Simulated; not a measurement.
# TaAlO4 (C2/m): the host for defect calculations, part 2 of 2

Aim: the runs on the perfect crystal TaAlO4 (C2/m) that a defect calculation needs first.

Plane-wave PAW DFT, LDA; relaxation of the defect-free supercell from its symmetric sites (the session's first sound run).

So far: The starting structure; Defect free supercell relaxed from its symmetric sites.

## (3) Defect free supercell relaxed from displaced atoms

This step: plane-wave PAW DFT, LDA; relaxation of the defect-free supercell from random displacements, a test of the host's stability.

Contents of pristine.rattled/input.yaml:

```yaml
crystal:
  lattice:
    - [0.0, -11.2497219756, 0.0]
    - [-12.0517728624, 3.7499073252, -0.0020329923]
    - [3.9027782187, 0.0, -12.1971294045]
  atoms:
    - { symbol: Ta, position: [0.2980209542, 0.3940628625, 0.3840099074] }
    - { symbol: Ta, position: [0.0353123792, 0.1059371375, 0.1159900926] }
    - { symbol: Al, position: [0.2663918285, 0.2991754854, 0.0895154761] }
    - { symbol: Al, position: [0.0669415049, 0.2008245146, 0.4104845239] }
    - { symbol: O, position: [0.119316348, 0.357949044, 0.3990185498] }
    - { symbol: O, position: [0.2140169853, 0.142050956, 0.1009814502] }
    - { symbol: O, position: [0.3140600097, 0.4421800292, 0.0669898397] }
    - { symbol: O, position: [0.0192733236, 0.0578199708, 0.4330101603] }
    - { symbol: O, position: [0.0471194971, 0.1413584912, 0.2631543606] }
    - { symbol: O, position: [0.2862138363, 0.3586415088, 0.2368456394] }
    - { symbol: O, position: [0.087542348, 0.262627044, 0.0710823108] }
    - { symbol: O, position: [0.2457909853, 0.237372956, 0.4289176892] }
    - { symbol: Ta, position: [0.2980209542, 0.3940628625, 0.8840099074] }
    - { symbol: Ta, position: [0.0353123792, 0.1059371375, 0.6159900926] }
    - { symbol: Al, position: [0.2663918285, 0.2991754854, 0.5895154761] }
    - { symbol: Al, position: [0.0669415049, 0.2008245146, 0.9104845239] }
    - { symbol: O, position: [0.119316348, 0.357949044, 0.8990185498] }
    - { symbol: O, position: [0.2140169853, 0.142050956, 0.6009814502] }
    - { symbol: O, position: [0.3140600097, 0.4421800292, 0.5669898397] }
    - { symbol: O, position: [0.0192733236, 0.0578199708, 0.9330101603] }
    - { symbol: O, position: [0.0471194971, 0.1413584912, 0.7631543606] }
    - { symbol: O, position: [0.2862138363, 0.3586415088, 0.7368456394] }
    - { symbol: O, position: [0.087542348, 0.262627044, 0.5710823109] }
    - { symbol: O, position: [0.2457909853, 0.237372956, 0.9289176892] }
    - { symbol: Ta, position: [0.2980209542, 0.8940628625, 0.3840099074] }
    - { symbol: Ta, position: [0.0353123792, 0.6059371375, 0.1159900926] }
    - { symbol: Al, position: [0.2663918285, 0.7991754853, 0.0895154761] }
    - { symbol: Al, position: [0.0669415049, 0.7008245147, 0.4104845239] }
    - { symbol: O, position: [0.119316348, 0.857949044, 0.3990185498] }
    - { symbol: O, position: [0.2140169853, 0.642050956, 0.1009814502] }
[... 108 atom lines left out ...]
    - { symbol: O, position: [0.9807266764, 0.9421800292, 0.5669898397] }
    - { symbol: O, position: [0.6859399903, 0.5578199708, 0.9330101603] }
    - { symbol: O, position: [0.7137861637, 0.6413584912, 0.7631543606] }
    - { symbol: O, position: [0.9528805029, 0.8586415088, 0.7368456394] }
    - { symbol: O, position: [0.7542090147, 0.762627044, 0.5710823109] }
    - { symbol: O, position: [0.912457652, 0.737372956, 0.9289176892] }
basis:
  ecutwfc: 420
  xc_grid: 2
hamiltonian:
  xc: lda
kpoints:
  mp_grid: { grid: [1, 1, 1] }
scf:
  occupations: { method: fermi_dirac, width: 0.01 }
  max_iter: 80
output:
  forces: true
relax:
  f_tol: 0.01
  max_steps: 120
  random_displacement: { amplitude: 0.08, seed: 57 }
checkpoint:
  write: "../pristine.rattled.run"
  compress: false
  write_wavefunctions: false
  write_every: 100000
```

The run is started by

```sh
$ dft run input.yaml --threads 4 --pin off --max-ram 15073MiB --backend cpu --events-out ev --progress --plain --runs-dir out
```

Numbers of over 12 decimals in the logs are rounded to 6 here.

The program printed:

```text
[...]
Crystal: 144 atoms, lattice volume = 1653.765 Å³
Basis set: ecut = 420 eV, 32329 PW (Γ), exchange–correlation on 160×180×180 points (8 copies of the dense FFT grid, shifted against one another)
Bands: 624, of which v1, the nominal top of the filled ones, is band 480 counted from 1 (479 counted from 0)
Symmetry: 1 space group operations
k-points: 1
[...]
SCF iter   1: F=—  HF=-298181.004874 eV  |F-HF|=—  |Δ(HF+E_count)|=         —  Δρ=1.83e-2  dr2=5.32e0  ethr=1.77e-3  ⟨swp⟩=6.0  Hψ=2421  notcnv=0  defer=122
[...]
SCF iter   9: F=-298179.700182 eV  HF=-298179.700183 eV  |F-HF|=1.21e-7  |Δ(HF+E_count)|=   6.53e-7  Δρ=9.38e-6  dr2=1.56e-6  ethr=2.60e-10  ⟨swp⟩=2.0  Hψ=1914  notcnv=0
SCF 1 converged in 9 iterations: F = -298179.700182 eV  dr2 = 1.56e-6
[...]
relax step   1: F+E_penalty+E_count = -298179.70018249 eV  Δ(F+E_penalty+E_count) = +0.000e0 eV  max|allowed force component| = 6.601e0 eV/Å  Δτ_max = 0.0000 Å  (9 SCF iters, dr2 threshold 2.50e-6 eV, accepted)
[...]
relax step   2: F+E_penalty+E_count = -298188.05742861 eV  Δ(F+E_penalty+E_count) = -8.357e0 eV  max|allowed force component| = 1.726e0 eV/Å  Δτ_max = 0.1047 Å  (7 SCF iters, dr2 threshold 1.00e-4 eV, accepted)
relax step   3: F+E_penalty+E_count = -298189.95619524 eV  Δ(F+E_penalty+E_count) = -1.899e0 eV  max|allowed force component| = 9.106e-2 eV/Å  Δτ_max = 0.0955 Å  (7 SCF iters, dr2 threshold 1.00e-4 eV, accepted)
relax step   4: F+E_penalty+E_count = -298189.96979507 eV  Δ(F+E_penalty+E_count) = -1.360e-2 eV  max|allowed force component| = 1.573e-2 eV/Å  Δτ_max = 0.0172 Å  (7 SCF iters, dr2 threshold 5.18e-7 eV, accepted)
SCF iter   1: F=—  HF=-298189.968516 eV  |F-HF|=—  |Δ(HF+E_count)|=         —  Δρ=1.35e-4  dr2=1.75e-4  ethr=1.92e-7  ⟨swp⟩=2.0  Hψ=1114  notcnv=0  defer=139
[...]
SCF iter   6: F=-298189.969945 eV  HF=-298189.969945 eV  |F-HF|=3.49e-9  |Δ(HF+E_count)|=   3.46e-8  Δρ=9.51e-7  dr2=1.51e-8  ethr=1.04e-11  ⟨swp⟩=4.0  Hψ=1690  notcnv=0
SCF 5 converged in 6 iterations: F = -298189.969945 eV  dr2 = 1.51e-8
relax step   5: F+E_penalty+E_count = -298189.96994490 eV  Δ(F+E_penalty+E_count) = -1.498e-4 eV  max|allowed force component| = 1.477e-3 eV/Å  Δτ_max = 0.0021 Å  (6 SCF iters, accepted)
SCF converged after 6 iterations
Free energy (F): -298189.969945 eV
[...]
Internal energy: -298189.969945 eV  (E = F + TS)
E sigma→0 (E₀):  -298189.969945 eV
Fermi energy:    8.680713 eV
[...]
--- Forces (eV/Å), atoms counted from 1 ---
  atom   1  Ta     0.00009322    -0.00019000     0.00016076
  atom   2  Ta    -0.00002265     0.00040362    -0.00089796
  atom   3  Al     0.00023282    -0.00023531    -0.00111306
  atom   4  Al    -0.00066104    -0.00009904     0.00087934
  atom   5  O      0.00019181     0.00015974    -0.00015653
  atom   6  O     -0.00012336    -0.00005178    -0.00006417
  atom   7  O      0.00034956     0.00013015     0.00012470
  atom   8  O     -0.00005876     0.00025481    -0.00031024
  atom   9  O      0.00001490     0.00023790     0.00005307
  atom  10  O     -0.00028683    -0.00000760     0.00012438
  atom  11  O     -0.00038825    -0.00000804     0.00055765
  atom  12  O      0.00069254    -0.00013377    -0.00072986
  atom  13  Ta     0.00032768    -0.00023597     0.00076681
  atom  14  Ta    -0.00025421    -0.00001804    -0.00048295
  atom  15  Al     0.00029550     0.00022297    -0.00053981
  atom  16  Al     0.00040057    -0.00023475     0.00051311
  atom  17  O     -0.00009217     0.00009266     0.00009794
  atom  18  O     -0.00016012     0.00033396    -0.00001520
  atom  19  O     -0.00004479    -0.00005644    -0.00023123
  atom  20  O     -0.00068885    -0.00002970    -0.00018450
  atom  21  O     -0.00003993    -0.00028569     0.00017481
  atom  22  O      0.00023185    -0.00007732    -0.00056167
  atom  23  O      0.00012185     0.00063769     0.00047089
  atom  24  O     -0.00032427    -0.00015675    -0.00045290
  atom  25  Ta     0.00056570    -0.00071706     0.00082879
  atom  26  Ta    -0.00061112    -0.00000404    -0.00054498
  atom  27  Al     0.00005041    -0.00037491    -0.00046659
  atom  28  Al     0.00036622    -0.00003208     0.00129499
  atom  29  O     -0.00033925     0.00073595    -0.00024221
  atom  30  O      0.00025654     0.00061559     0.00043763
  atom  31  O     -0.00007723    -0.00028037     0.00042186
  atom  32  O     -0.00016959     0.00012691    -0.00007459
  atom  33  O      0.00005025     0.00012034    -0.00055703
  atom  34  O     -0.00022780    -0.00001231    -0.00065115
  atom  35  O     -0.00020888    -0.00006515     0.00041988
  atom  36  O     -0.00012795     0.00021423    -0.00007881
  atom  37  Ta     0.00062963     0.00001144     0.00081736
  atom  38  Ta    -0.00006587     0.00012380    -0.00052354
  atom  39  Al     0.00069157    -0.00025660    -0.00065276
  atom  40  Al    -0.00033968    -0.00049275     0.00013469
[...]
atom 133  Ta     0.00056610     0.00055608     0.00116667
  atom 134  Ta    -0.00013461     0.00039468    -0.00090785
  atom 135  Al     0.00036544     0.00047624    -0.00035814
  atom 136  Al    -0.00036741     0.00016918     0.00029161
  atom 137  O     -0.00024231    -0.00027980    -0.00008089
  atom 138  O     -0.00004591    -0.00094562     0.00004437
  atom 139  O     -0.00001198     0.00004917    -0.00025591
  atom 140  O      0.00056137    -0.00009198    -0.00008832
  atom 141  O      0.00023294    -0.00010002     0.00045102
  atom 142  O      0.00028108    -0.00028476     0.00035799
  atom 143  O     -0.00062746    -0.00007977     0.00013380
  atom 144  O      0.00030009    -0.00047900    -0.00007738
  max |Σ_I F_I| component: 8.37e-6 eV/Å
--- Relaxed structure (5 steps of the walk, 5 accepted, 0 SCFs on fresh bases) ---
  F+E_penalty+E_count = -298189.96994490 eV   max|allowed force component| = 1.477e-3 eV/Å
  atoms:
    - { symbol: Ta, position: [0.298280, 0.394047, 0.383940] }
    - { symbol: Ta, position: [0.035653, 0.106186, 0.115746] }
    - { symbol: Al, position: [0.266698, 0.299344, 0.089433] }
    - { symbol: Al, position: [0.067236, 0.200889, 0.410253] }
    - { symbol: O, position: [0.119755, 0.358464, 0.398557] }
    - { symbol: O, position: [0.214178, 0.141767, 0.101130] }
    - { symbol: O, position: [0.314358, 0.442375, 0.066845] }
    - { symbol: O, position: [0.019579, 0.057861, 0.432840] }
    - { symbol: O, position: [0.047517, 0.141738, 0.262997] }
    - { symbol: O, position: [0.286420, 0.358490, 0.236689] }
    - { symbol: O, position: [0.087863, 0.262802, 0.070731] }
    - { symbol: O, position: [0.246072, 0.237434, 0.428959] }
    - { symbol: Ta, position: [0.298266, 0.394057, 0.883945] }
    - { symbol: Ta, position: [0.035671, 0.106185, 0.615748] }
    - { symbol: Al, position: [0.266722, 0.299345, 0.589439] }
    - { symbol: Al, position: [0.067216, 0.200895, 0.910253] }
    - { symbol: O, position: [0.119740, 0.358467, 0.898561] }
    - { symbol: O, position: [0.214199, 0.141767, 0.601139] }
    - { symbol: O, position: [0.314371, 0.442370, 0.566844] }
    - { symbol: O, position: [0.019554, 0.057864, 0.932844] }
    - { symbol: O, position: [0.047507, 0.141738, 0.762998] }
    - { symbol: O, position: [0.286421, 0.358502, 0.736693] }
    - { symbol: O, position: [0.087884, 0.262800, 0.570732] }
    - { symbol: O, position: [0.246054, 0.237431, 0.928958] }
    - { symbol: Ta, position: [0.298265, 0.894047, 0.383945] }
    - { symbol: Ta, position: [0.035641, 0.606186, 0.115750] }
    - { symbol: Al, position: [0.266684, 0.799344, 0.089440] }
    - { symbol: Al, position: [0.067219, 0.700892, 0.410258] }
    - { symbol: O, position: [0.119740, 0.858459, 0.398557] }
    - { symbol: O, position: [0.214171, 0.641776, 0.101138] }
    - { symbol: O, position: [0.314342, 0.942375, 0.066858] }
    - { symbol: O, position: [0.019563, 0.557861, 0.432845] }
    - { symbol: O, position: [0.047501, 0.641738, 0.262999] }
    - { symbol: O, position: [0.286403, 0.858493, 0.236695] }
    - { symbol: O, position: [0.087848, 0.762801, 0.070733] }
    - { symbol: O, position: [0.246056, 0.737431, 0.428966] }
    - { symbol: Ta, position: [0.298255, 0.894054, 0.883950] }
    - { symbol: Ta, position: [0.035652, 0.606182, 0.615749] }
    - { symbol: Al, position: [0.266701, 0.799340, 0.589442] }
    - { symbol: Al, position: [0.067202, 0.700893, 0.910254] }
    - { symbol: O, position: [0.119728, 0.858472, 0.898565] }
    - { symbol: O, position: [0.214175, 0.641762, 0.601136] }
    - { symbol: O, position: [0.314370, 0.942367, 0.566855] }
    - { symbol: O, position: [0.019548, 0.557866, 0.932844] }
    - { symbol: O, position: [0.047501, 0.641745, 0.763001] }
    - { symbol: O, position: [0.286409, 0.858492, 0.736699] }
    - { symbol: O, position: [0.087863, 0.762799, 0.570735] }
    - { symbol: O, position: [0.246043, 0.737439, 0.928964] }
    - { symbol: Ta, position: [0.631614, 0.394048, 0.383949] }
    - { symbol: Ta, position: [0.368984, 0.106185, 0.115751] }
    - { symbol: Al, position: [0.600027, 0.299339, 0.089442] }
    - { symbol: Al, position: [0.400566, 0.200889, 0.410256] }
    - { symbol: O, position: [0.453087, 0.358461, 0.398558] }
    - { symbol: O, position: [0.547517, 0.141771, 0.101143] }
    - { symbol: O, position: [0.647684, 0.442372, 0.066856] }
    - { symbol: O, position: [0.352904, 0.057858, 0.432843] }
    - { symbol: O, position: [0.380851, 0.141742, 0.263001] }
    - { symbol: O, position: [0.619751, 0.358489, 0.236699] }
    - { symbol: O, position: [0.421193, 0.262799, 0.070731] }
    - { symbol: O, position: [0.579407, 0.237438, 0.428966] }
    - { symbol: Ta, position: [0.631596, 0.394048, 0.883948] }
    - { symbol: Ta, position: [0.369003, 0.106178, 0.615748] }
    - { symbol: Al, position: [0.600053, 0.299339, 0.589440] }
    - { symbol: Al, position: [0.400549, 0.200892, 0.910253] }
[...]
- { symbol: Ta, position: [0.631600, 0.894047, 0.383939] }
    - { symbol: Ta, position: [0.368975, 0.606187, 0.115747] }
    - { symbol: Al, position: [0.600018, 0.799343, 0.089433] }
    - { symbol: Al, position: [0.400549, 0.700889, 0.410249] }
[...]
- { symbol: Ta, position: [0.631587, 0.894054, 0.883945] }
    - { symbol: Ta, position: [0.368988, 0.606181, 0.615740] }
    - { symbol: Al, position: [0.600037, 0.799345, 0.589438] }
    - { symbol: Al, position: [0.400537, 0.700895, 0.910250] }
[...]
- { symbol: Ta, position: [0.964947, 0.394049, 0.383947] }
    - { symbol: Ta, position: [0.702323, 0.106187, 0.115748] }
    - { symbol: Al, position: [0.933368, 0.299346, 0.089441] }
    - { symbol: Al, position: [0.733908, 0.200888, 0.410253] }
[...]
- { symbol: Ta, position: [0.964933, 0.394054, 0.883948] }
    - { symbol: Ta, position: [0.702338, 0.106182, 0.615745] }
    - { symbol: Al, position: [0.933389, 0.299341, 0.589441] }
    - { symbol: Al, position: [0.733885, 0.200897, 0.910254] }
[...]
- { symbol: Ta, position: [0.964935, 0.894050, 0.383945] }
    - { symbol: Ta, position: [0.702306, 0.606183, 0.115748] }
    - { symbol: Al, position: [0.933356, 0.799345, 0.089440] }
    - { symbol: Al, position: [0.733889, 0.700894, 0.410257] }
[...]
- { symbol: O, position: [0.714166, 0.641738, 0.262998] }
    - { symbol: O, position: [0.953071, 0.858495, 0.236694] }
    - { symbol: O, position: [0.754514, 0.762797, 0.070730] }
    - { symbol: O, position: [0.912724, 0.737435, 0.428965] }
    - { symbol: Ta, position: [0.964921, 0.894055, 0.883951] }
    - { symbol: Ta, position: [0.702321, 0.606183, 0.615747] }
    - { symbol: Al, position: [0.933371, 0.799348, 0.589446] }
    - { symbol: Al, position: [0.733872, 0.700890, 0.910252] }
    - { symbol: O, position: [0.786391, 0.858463, 0.898555] }
    - { symbol: O, position: [0.880847, 0.641775, 0.601138] }
    - { symbol: O, position: [0.981030, 0.942373, 0.566847] }
    - { symbol: O, position: [0.686215, 0.557860, 0.932841] }
    - { symbol: O, position: [0.714169, 0.641742, 0.762999] }
    - { symbol: O, position: [0.953073, 0.858510, 0.736700] }
    - { symbol: O, position: [0.754529, 0.762801, 0.570731] }
    - { symbol: O, position: [0.912711, 0.737437, 0.928966] }
```

The job ended after 1.8 min (4 threads of Arm Neoverse V2, shared host; peak memory 2.6 GiB; 7.1 min of CPU time).

The steps of the relaxation:

```csv
step,energy less that of the first step (eV),largest force component (eV/Å)
1,0.0000,6.6011
2,-8.3572,1.7264
3,-10.2560,0.0911
4,-10.2696,0.0157
5,-10.2698,0.0015
```

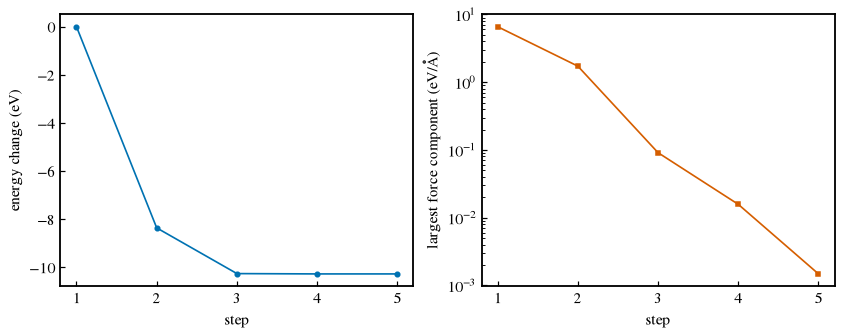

Energy and largest force along the relaxation.

The relaxation ends 71 meV an atom lower than the displaced start, with a largest force component of 0.0015 eV/Å.

## (4) What came out

```
supercell relaxed in its symmetry less the displaced and relaxed one : 0.000 eV
```

In words: The energy fell by 10.270 eV from the randomly displaced start; against the sites as typed, O42 ends farthest off, by 0.01 Å, once the mean shift is taken out. The displaced cell ends within 0.01 eV of the symmetric one relaxed in its symmetry, so no lower structure shows in this supercell. All at zero temperature.

[Logs are printed without paths, hosts, clocks, repeated set-up lines and the standing remarks that a program may print on its own settings, such as how far it seeks lower states.]

[Hosts, paths, dates, database ids (printed as entryN), source tags and the programs' standing remarks are cut or masked in the printed files.]

[Runs of the host that timed out are not shown.]

[For some hosts the program warned that the k-mesh of the response run may be too coarse for force constants and the static dielectric constant; such warnings are not always shown.]
